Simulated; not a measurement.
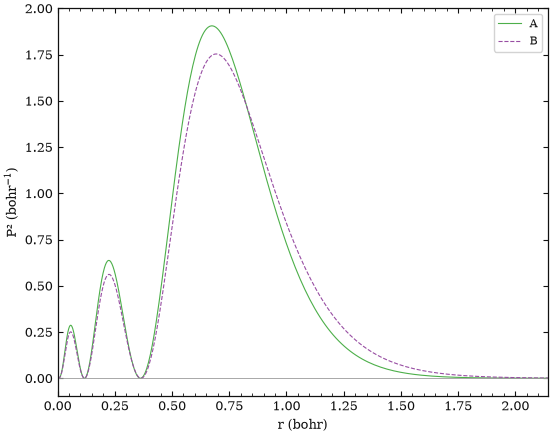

Two charge states of xenon were computed: Xe³⁺ in [Kr] 4d10 5s1 5p4 (high spin); Xe¹³⁺ in [Ar] 3d10 4s2 4p5 4d6 (high spin). All numbers are computed, not measured: scalar-relativistic Kohn-Sham, LDA (Slater exchange, Perdew-Wang correlation), spin-polarised, spherical densities, finite nucleus (the in-house radial solver).

The plot shows P² of the 4p up orbital in both runs (large components where relativistic).

> Assign A and B.

A is Xe¹³⁺ in [Ar] 3d10 4s2 4p5 4d6 (high spin) (⟨r⟩ = 0.721 bohr, eigenvalue −390.9 eV); B is Xe³⁺ in [Kr] 4d10 5s1 5p4 (high spin) (⟨r⟩ = 0.765 bohr, eigenvalue −176.1 eV). Fewer electrons screen less, so the orbital shrinks.

Run times: of two timed runs behind this, the shorter needed 0.35 s of wall time and the longer 0.42 s, on one thread (processor not recorded).
